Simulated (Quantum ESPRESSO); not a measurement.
# How uniaxial strain moves the moments of CrTe

Wanted: the trend of the moments of CrTe with uniaxial strain.

Main program and level: Quantum ESPRESSO 7.5; LDA with U = 2.8 eV on Cr d (ortho-atomic projectors); plane waves with GBRV 1.5 LDA potentials, no spin-orbit coupling.

## Step 1: Starting point

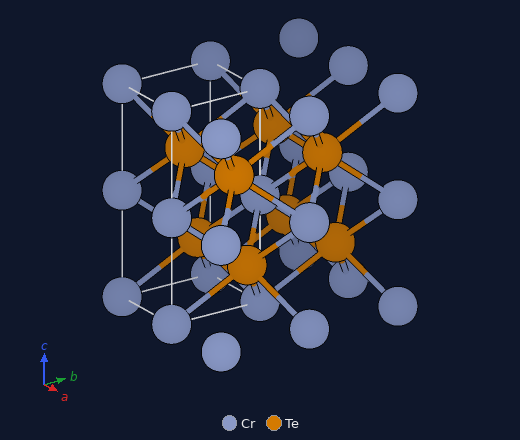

The cell as given, slightly off an axis (chromium light blue, tellurium orange). 2×2×1 cells are drawn. Bonds to atoms that aren't drawn are left out. Some periodic images of atoms are drawn too.

As a file:

```cif
data_structure
_symmetry_space_group_name_H-M 'P 1'
_symmetry_Int_Tables_number 1
_cell_length_a 3.9810
_cell_length_b 3.9810
_cell_length_c 6.2110
_cell_angle_alpha 90.000
_cell_angle_beta 90.000
_cell_angle_gamma 120.000
_cell_volume 85.25
loop_
_atom_site_label
_atom_site_type_symbol
_atom_site_fract_x
_atom_site_fract_y
_atom_site_fract_z
_atom_site_occupancy
Cr1 Cr 0.00000 0.00000 0.00000 1
Cr2 Cr 0.00000 0.00000 0.50000 1
Te3 Te 0.33333 0.66667 0.25000 1
Te4 Te 0.66667 0.33333 0.75000 1
```

The cell comes from the Crystallography Open Database.

## Step 2: Factor along z 0.94, ferro ++

Lengths along Cartesian z scale by the factor. Atoms keep their fractional places. Seeded atoms are those given a starting moment.

Input file pw.in:

```
&CONTROL
  calculation = 'scf'
  prefix = 'pwscf'
  outdir = './tmp'
  pseudo_dir = './pseudo'
  disk_io = 'nowf'
  tprnfor = .true.
  tstress = .true.
/
&SYSTEM
  ibrav = 0
  nat = 4
  ntyp = 2
  ecutwfc = 40
  ecutrho = 280
  nbnd = 31
  occupations = 'smearing'
  smearing = 'fd'
  degauss = 0.00367493
  nspin = 2
  starting_magnetization(1) = 0.2143
  starting_magnetization(2) = 0
/
&ELECTRONS
  conv_thr = 8d-09
  electron_maxstep = 150
  mixing_beta = 0.3
/
ATOMIC_SPECIES
Cr     51.9961 cr_lda_v1.5.uspp.F.UPF
Te    127.6000 te_lda_v1.uspp.F.UPF
CELL_PARAMETERS bohr
   7.5229997021    0.0000000000    0.0000000000
  -3.7614998511    6.5151088548    0.0000000000
   0.0000000000    0.0000000000   11.0328636224
ATOMIC_POSITIONS crystal
Cr      0.0000000000    0.0000000000    0.0000000000
Cr      0.0000000000    0.0000000000    0.5000000000
Te      0.3333333333    0.6666666667    0.2500000000
Te      0.6666666667    0.3333333333    0.7500000000
K_POINTS automatic
6 6 6 0 0 0
HUBBARD {ortho-atomic}
U Cr-3d 2.8000
```

Command:

```
OMP_NUM_THREADS=1 mpirun -n 2 pw.x -nk 2 -in pw.in > pw.out
```

The log of the run:

```text
Program PWSCF v.7.5 starts

     Message from routine setup:
     using ibrav=0 with symmetry is DISCOURAGED, use correct ibrav instead

     K-points division:     npool     =       2
     Subspace diagonalization in iterative solution of the eigenvalue problem:

     bravais-lattice index     =            0
     lattice parameter (alat)  =       7.5230  a.u.
     unit-cell volume          =     540.7555 (a.u.)^3
     number of atoms/cell      =            4
     number of atomic types    =            2
     number of electrons       =        40.00
     number of Kohn-Sham states=           31
     kinetic-energy cutoff     =      40.0000  Ry
     charge density cutoff     =     280.0000  Ry
     scf convergence threshold =      8.0E-09
     mixing beta               =       0.3000
     number of iterations used =            8  plain     mixing
     Exchange-correlation= SLA  PZ   NOGX NOGC
                           (   1   1   0   0   0   0   0)
     Hubbard projectors: ortho-atomic
     Hubbard parameters of DFT+U (Dudarev formulation) in eV:
     U(Cr-3d) =  2.8000

     Internal variables: lda_plus_u =T, lda_plus_u_kind = 0

     Internal variables: orbital_resolved =F, hub_pot_fix =F, apply_U = F

     celldm(1)=   7.523000  celldm(2)=   0.000000  celldm(3)=   0.000000
     celldm(4)=   0.000000  celldm(5)=   0.000000  celldm(6)=   0.000000

     crystal axes: (cart. coord. in units of alat)
               a(1) = (   1.000000   0.000000   0.000000 )
               a(2) = (  -0.500000   0.866025   0.000000 )
               a(3) = (   0.000000   0.000000   1.466551 )

     reciprocal axes: (cart. coord. in units 2 pi/alat)
               b(1) = (  1.000000  0.577350 -0.000000 )
               b(2) = (  0.000000  1.154701  0.000000 )
               b(3) = (  0.000000 -0.000000  0.681872 )

     PseudoPot. # 1 for Cr read from file:
     cr_lda_v1.5.uspp.F.UPF
     Pseudo is Ultrasoft + core correction, Zval = 14.0

     PseudoPot. # 2 for Te read from file:
     te_lda_v1.uspp.F.UPF
     Pseudo is Ultrasoft + core correction, Zval =  6.0

     atomic species   valence    mass     pseudopotential
     Cr               14.00    51.99610     Cr( 1.00)
     Te                6.00   127.60000     Te( 1.00)

     Starting magnetic structure
     atomic species   magnetization
     Cr              0.214
     Te              0.000

     24 Sym. Ops., with inversion, found (12 have fractional translation)

   Cartesian axes

     site n.     atom                  positions (alat units)
         1        Cr     tau(   1) = (   0.0000000   0.0000000   0.0000000  )
         2        Cr     tau(   2) = (   0.0000000   0.0000000   0.7332756  )
         3        Te     tau(   3) = (  -0.0000000   0.5773503   0.3666378  )
         4        Te     tau(   4) = (   0.5000000   0.2886751   1.0999133  )

     number of k points=    28  Fermi-Dirac smearing, width (Ry)=  0.0037
                       cart. coord. in units 2pi/alat
        k(    1) = (   0.0000000   0.0000000   0.0000000), wk =   0.0046296
        k(    2) = (   0.0000000   0.0000000   0.1136453), wk =   0.0092593
        k(    3) = (   0.0000000   0.0000000   0.2272906), wk =   0.0092593
        k(    4) = (   0.0000000   0.0000000  -0.3409360), wk =   0.0046296
        k(    5) = (   0.0000000   0.1924501   0.0000000), wk =   0.0277778
        [... 23 further k-points ...]

     Dense  grid:    42665 G-vectors     FFT dimensions: (  45,  45,  60)

     Smooth grid:    18453 G-vectors     FFT dimensions: (  32,  32,  48)

     Check: negative core charge=   -0.000002
     Generating pointlists ...
     new r_m :   0.2821 (alat units)  2.1224 (a.u.) for type    1
     new r_m :   0.2821 (alat units)  2.1224 (a.u.) for type    2

     Initial potential from superposition of free atoms

     starting charge      37.9996, renormalised to      40.0000

     negative rho (up, down):  1.332E-03 8.579E-04

     STARTING HUBBARD OCCUPATIONS:

     =================== HUBBARD OCCUPATIONS ===================
     ------------------------ ATOM    1 ------------------------
     Tr[ns(  1)] (up, down, total) =   3.40000  0.00000  3.40000
     Atomic magnetic moment for atom   1 =   3.40000
     [... lines left out ...]
     ------------------------ ATOM    2 ------------------------
     Tr[ns(  2)] (up, down, total) =   3.40000  0.00000  3.40000
     Atomic magnetic moment for atom   2 =   3.40000
     [... lines left out ...]
     Number of occupied Hubbard levels =    6.8000

     Atomic wfc used for Hubbard projectors are orthogonalized

     Starting wfcs are   28 randomized atomic wfcs +    3 random wfcs

     Self-consistent Calculation

     iteration #  1     ecut=    40.00 Ry     beta= 0.30
     Davidson diagonalization with overlap
     ethr =  1.00E-02,  avg # of iterations =  5.6

     =================== HUBBARD OCCUPATIONS ===================
     ------------------------ ATOM    1 ------------------------
     Tr[ns(  1)] (up, down, total) =   3.50645  0.45262  3.95908
     Atomic magnetic moment for atom   1 =   3.05383
     [... lines left out ...]
     ------------------------ ATOM    2 ------------------------
     Tr[ns(  2)] (up, down, total) =   3.50645  0.45262  3.95908
     Atomic magnetic moment for atom   2 =   3.05383
     [... lines left out ...]
     Number of occupied Hubbard levels =    7.9182

     negative rho (up, down):  8.674E-04 1.543E-03

     total energy              =    -403.27605981 Ry
     estimated scf accuracy    <       1.76749748 Ry

     total magnetization       =     6.34 Bohr mag/cell
     absolute magnetization    =     6.50 Bohr mag/cell

     iteration #  2     ecut=    40.00 Ry     beta= 0.30
     Davidson diagonalization with overlap
     ethr =  4.42E-03,  avg # of iterations =  2.4

     negative rho (up, down):  2.519E-04 1.834E-03

     total energy              =    -403.69794449 Ry
     estimated scf accuracy    <       0.48069936 Ry

     total magnetization       =     7.18 Bohr mag/cell
     absolute magnetization    =     7.72 Bohr mag/cell

     [... further iterations left out ...]

     iteration # 11     ecut=    40.00 Ry     beta= 0.30
     Davidson diagonalization with overlap
     ethr =  1.11E-10,  avg # of iterations =  3.8

     negative rho (up, down):  0.000E+00 8.666E-03

     total energy              =    -403.78495153 Ry
     estimated scf accuracy    <       0.00000005 Ry

     total magnetization       =     7.85 Bohr mag/cell
     absolute magnetization    =     8.45 Bohr mag/cell

     iteration # 12     ecut=    40.00 Ry     beta= 0.30
     Davidson diagonalization with overlap
     ethr =  1.11E-10,  avg # of iterations =  2.0

     negative rho (up, down):  0.000E+00 8.666E-03

     Magnetic moment per site  (integrated on atomic sphere of radius R)
     atom   1 (R=0.282)  charge= 12.6377  magn=  3.6932
     atom   2 (R=0.282)  charge= 12.6377  magn=  3.6932
     atom   3 (R=0.282)  charge=  3.3509  magn= -0.1191
     atom   4 (R=0.282)  charge=  3.3509  magn= -0.1191

     End of self-consistent calculation

     =================== HUBBARD OCCUPATIONS ===================
     ------------------------ ATOM    1 ------------------------
     Tr[ns(  1)] (up, down, total) =   4.36986  0.34581  4.71567
     Atomic magnetic moment for atom   1 =   4.02405
     [... lines left out ...]
     ------------------------ ATOM    2 ------------------------
     Tr[ns(  2)] (up, down, total) =   4.36986  0.34581  4.71567
     Atomic magnetic moment for atom   2 =   4.02405
     [... lines left out ...]
     Number of occupied Hubbard levels =    9.4313

     [... lines left out ...]
     the Fermi energy is    11.8451 ev

!    total energy              =    -403.78495154 Ry
     estimated scf accuracy    <          2.0E-10 Ry
     smearing contrib. (-TS)   =      -0.00119446 Ry
     internal energy E=F+TS    =    -403.78375708 Ry

     The total energy is F=E-TS. E is the sum of the following terms:
     one-electron contribution =    -216.50043876 Ry
     hartree contribution      =     125.29106780 Ry
     xc contribution           =     -74.08765432 Ry
     ewald contribution        =    -238.65740903 Ry
     Hubbard energy            =       0.17067723 Ry

     total magnetization       =     7.85 Bohr mag/cell
     absolute magnetization    =     8.45 Bohr mag/cell

     convergence has been achieved in  12 iterations

     negative rho (up, down):  0.000E+00 8.666E-03

     Forces acting on atoms (cartesian axes, Ry/au):

     atom    1 type  1   force =    -0.00000000    0.00000000    0.00000000
     atom    2 type  1   force =     0.00000000    0.00000000    0.00000000
     atom    3 type  2   force =     0.00000000    0.00000000    0.00000000
     atom    4 type  2   force =     0.00000000   -0.00000000   -0.00000000

     Total force =     0.000000     Total SCF correction =     0.000000

     Computing stress (Cartesian axis) and pressure

     negative rho (up, down):  0.000E+00 8.666E-03
          total   stress  (Ry/bohr**3)                   (kbar)     P=      113.14
   0.00071571   0.00000000   0.00000000          105.28        0.00        0.00
   0.00000000   0.00071571   0.00000000            0.00      105.28        0.00
   0.00000000   0.00000000   0.00087597            0.00        0.00      128.86

=------------------------------------------------------------------------------=
   JOB DONE.
=------------------------------------------------------------------------------=
```

Elapsed: 41 s, on 2 MPI ranks of Arm Neoverse V2, shared host; peak memory 0.41 GiB; 82 s of CPU time.

Spin moment in the atom's sphere by atom:

| atom | spin moment in the atom's sphere (μB) |
| --- | --- |
| Cr1 | 3.69 |
| Cr2 | 3.69 |
| Te3 | -0.12 |
| Te4 | -0.12 |

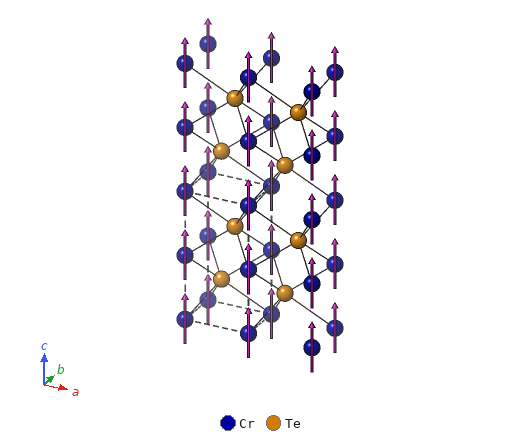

Spin moment in the atom's sphere as arrows, the longest 3.69 μB. Up and down stand for the sign. Arrows give size and sign along the axis of quantisation, drawn up and down the page. Bonds to atoms that aren't drawn are left out. 2×1×2 cells are drawn. Some periodic images of atoms are drawn too.

This step gave:

- smearing term TS: 0.01625 eV
- pressure: 11.31 GPa
- magnetization: 7.851 μB
- absolute magnetization: 8.449 μB
- final state: ferromagnetic

## Step 3: Factor along z 0.94, antiferro +-

Input file pw.in:

```
&CONTROL
  calculation = 'scf'
  prefix = 'pwscf'
  outdir = './tmp'
  pseudo_dir = './pseudo'
  disk_io = 'nowf'
  tprnfor = .true.
  tstress = .true.
/
&SYSTEM
  ibrav = 0
  nat = 4
  ntyp = 3
  ecutwfc = 40
  ecutrho = 280
  nbnd = 28
  occupations = 'smearing'
  smearing = 'fd'
  degauss = 0.00367493
  nspin = 2
  starting_magnetization(1) = 0.2143
  starting_magnetization(2) = -0.2143
  starting_magnetization(3) = 0
/
&ELECTRONS
  conv_thr = 8d-09
  electron_maxstep = 150
  mixing_beta = 0.3
/
ATOMIC_SPECIES
Cr1    51.9961 cr_lda_v1.5.uspp.F.UPF
Cr2    51.9961 cr_lda_v1.5.uspp.F.UPF
Te    127.6000 te_lda_v1.uspp.F.UPF
CELL_PARAMETERS bohr
   7.5229997021    0.0000000000    0.0000000000
  -3.7614998511    6.5151088548    0.0000000000
   0.0000000000    0.0000000000   11.0328636224
ATOMIC_POSITIONS crystal
Cr1     0.0000000000    0.0000000000    0.0000000000
Cr2     0.0000000000    0.0000000000    0.5000000000
Te      0.3333333333    0.6666666667    0.2500000000
Te      0.6666666667    0.3333333333    0.7500000000
K_POINTS automatic
6 6 6 0 0 0
HUBBARD {ortho-atomic}
U Cr1-3d 2.8000
U Cr2-3d 2.8000
```

The log of the run:

```text
     [... lines left out ...]
Program PWSCF v.7.5 starts
     [... lines left out ...]
     number of atoms/cell      =            4
     [... lines left out ...]
     number of electrons       =        40.00
     number of Kohn-Sham states=           28
     kinetic-energy cutoff     =      40.0000  Ry
     charge density cutoff     =     280.0000  Ry
     scf convergence threshold =      8.0E-09
     [... lines left out ...]
     12 Sym. Ops., with inversion, found
     [... lines left out ...]
     number of k points=    34  Fermi-Dirac smearing, width (Ry)=  0.0037
     [... lines left out ...]
     iteration # 13     ecut=    40.00 Ry     beta= 0.30
     [... lines left out ...]
     Magnetic moment per site  (integrated on atomic sphere of radius R)
     atom   1 (R=0.282)  charge= 12.6258  magn=  3.5705
     atom   2 (R=0.282)  charge= 12.6256  magn= -3.5704
     atom   3 (R=0.282)  charge=  3.3389  magn=  0.0000
     atom   4 (R=0.282)  charge=  3.3389  magn=  0.0000
     [... lines left out ...]
     Tr[ns(  1)] (up, down, total) =   4.30620  0.41569  4.72189
     [... lines left out ...]
     Tr[ns(  2)] (up, down, total) =   0.41571  4.30607  4.72178
     [... lines left out ...]
     the Fermi energy is    11.6006 ev
!    total energy              =    -403.76534159 Ry
     estimated scf accuracy    <          6.6E-09 Ry
     smearing contrib. (-TS)   =      -0.00191365 Ry
     [... lines left out ...]
     total magnetization       =     0.00 Bohr mag/cell
     absolute magnetization    =     7.96 Bohr mag/cell
     convergence has been achieved in  13 iterations
     [... lines left out ...]
     Total force =     0.000003     Total SCF correction =     0.000103
     [... lines left out ...]
          total   stress  (Ry/bohr**3)                   (kbar)     P=       88.25
     [... lines left out ...]
```

Elapsed: 47 s, on 2 MPI ranks; peak memory 0.43 GiB; 93 s of CPU time.

Spin moment in the atom's sphere by atom:

| atom | spin moment in the atom's sphere (μB) |
| --- | --- |
| Cr1 | 3.57 |
| Cr2 | -3.57 |
| Te3 | 0.00 |
| Te4 | 0.00 |

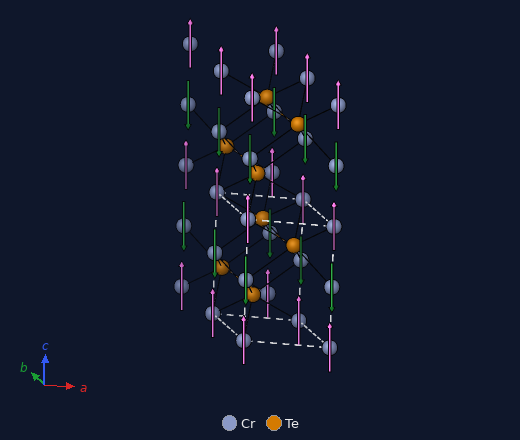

Spin moment in the atom's sphere as arrows, the longest 3.57 μB. Up and down stand for the sign. Arrows give size and sign along the axis of quantisation, drawn up and down the page. The two directions have two colours. Bonds to atoms that aren't drawn are left out. 1×2×2 cells are drawn. Some periodic images of atoms are drawn too.

Numbers from this step:

| Quantity | Value |
| --- | --- |
| smearing term TS | 0.02604 eV |
| pressure | 8.825 GPa |
| magnetization | 0 μB |
| absolute magnetization | 7.959 μB |
| final state | antiferromagnetic |

## Step 4: Factor along z 0.94, no spin polarisation

Input file pw.in:

```
&CONTROL
  calculation = 'scf'
  prefix = 'pwscf'
  outdir = './tmp'
  pseudo_dir = './pseudo'
  disk_io = 'nowf'
  tprnfor = .true.
  tstress = .true.
/
&SYSTEM
  ibrav = 0
  nat = 4
  ntyp = 2
  ecutwfc = 40
  ecutrho = 280
  nbnd = 28
  occupations = 'smearing'
  smearing = 'fd'
  degauss = 0.00367493
/
&ELECTRONS
  conv_thr = 8d-09
  electron_maxstep = 150
  mixing_beta = 0.3
/
ATOMIC_SPECIES
Cr     51.9961 cr_lda_v1.5.uspp.F.UPF
Te    127.6000 te_lda_v1.uspp.F.UPF
CELL_PARAMETERS bohr
   7.5229997021    0.0000000000    0.0000000000
  -3.7614998511    6.5151088548    0.0000000000
   0.0000000000    0.0000000000   11.0328636224
ATOMIC_POSITIONS crystal
Cr      0.0000000000    0.0000000000    0.0000000000
Cr      0.0000000000    0.0000000000    0.5000000000
Te      0.3333333333    0.6666666667    0.2500000000
Te      0.6666666667    0.3333333333    0.7500000000
K_POINTS automatic
6 6 6 0 0 0
HUBBARD {ortho-atomic}
U Cr-3d 2.8000
```

The log of the run:

```text
     [... lines left out ...]
Program PWSCF v.7.5 starts
     [... lines left out ...]
     number of atoms/cell      =            4
     [... lines left out ...]
     number of electrons       =        40.00
     number of Kohn-Sham states=           28
     kinetic-energy cutoff     =      40.0000  Ry
     charge density cutoff     =     280.0000  Ry
     scf convergence threshold =      8.0E-09
     [... lines left out ...]
     24 Sym. Ops., with inversion, found (12 have fractional translation)
     [... lines left out ...]
     number of k points=    28  Fermi-Dirac smearing, width (Ry)=  0.0037
     [... lines left out ...]
     iteration # 20     ecut=    40.00 Ry     beta= 0.30
     [... lines left out ...]
     Tr[ns(  1)] =   4.86676
     [... lines left out ...]
     Tr[ns(  2)] =   4.86676
     [... lines left out ...]
     the Fermi energy is    11.0834 ev
!    total energy              =    -403.46207681 Ry
     estimated scf accuracy    <          7.8E-10 Ry
     smearing contrib. (-TS)   =      -0.00447511 Ry
     [... lines left out ...]
     convergence has been achieved in  20 iterations
     [... lines left out ...]
     Total force =     0.000000     Total SCF correction =     0.000000
     [... lines left out ...]
          total   stress  (Ry/bohr**3)                   (kbar)     P=      -63.37
     [... lines left out ...]
```

Elapsed: 29 s, on 2 MPI ranks; peak memory 0.32 GiB.

Numbers from this step:

| Quantity | Value |
| --- | --- |
| smearing term TS | 0.06089 eV |
| pressure | -6.337 GPa |
| final state | non-magnetic (no spin polarisation) |

[end of part 1 of 2]

[Logs and program files are shortened in this print: banners, set-up blocks, solver, clock and traceback lines can be left out without a mark of their own.]

[Logs are printed without paths, hosts, clocks, repeated set-up lines and the standing remarks that a program may print on its own settings, such as how far it seeks lower states.]

[Hosts, paths, dates, database ids (printed as entryN), source tags and the programs' standing remarks are cut or masked in the printed files.]

[Where a cell is said to come from a database of computed structures, the database is the Materials Project.]
